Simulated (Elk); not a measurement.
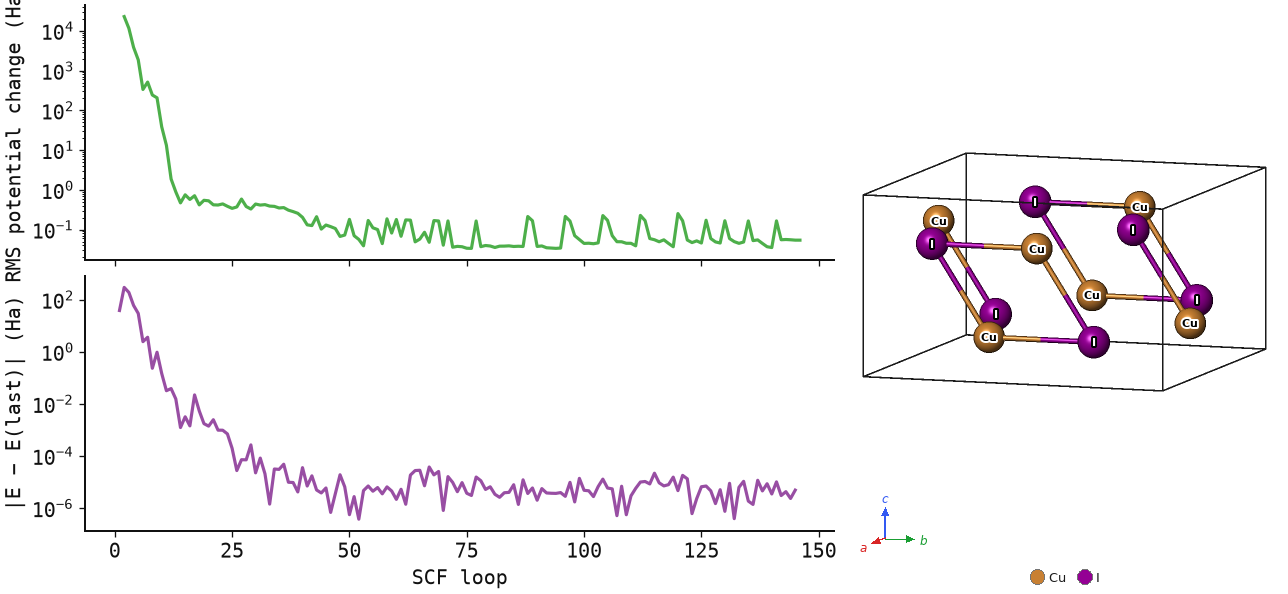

Beside the plot: the structure in its conventional cell.

The plot shows the SCF loops of a calculation: RMS potential change, distance of the total energy from its last value. The target for the potential change is 10⁻⁶ Ha, and the program also tests an averaged energy change.

The run: CuI (Cmcm, 4 atoms in the cell), by Elk, DFT, TB-mBJ exchange potential with LDA correlation, all-electron APW+lo, Dirac cores, scalar-relativistic bands; R·Gmax 8, smearing of 0.014 eV, 5×5×7 k-mesh.

Did the calculation converge?

Answer. It did not finish: the time limit cut it off after 146 loops. The potential change stalls around 0.06 from about step 44 on.

The Elk run behind this (4 atoms in its input) was stopped at its time limit after 67 min of wall time on one thread (processor not recorded).
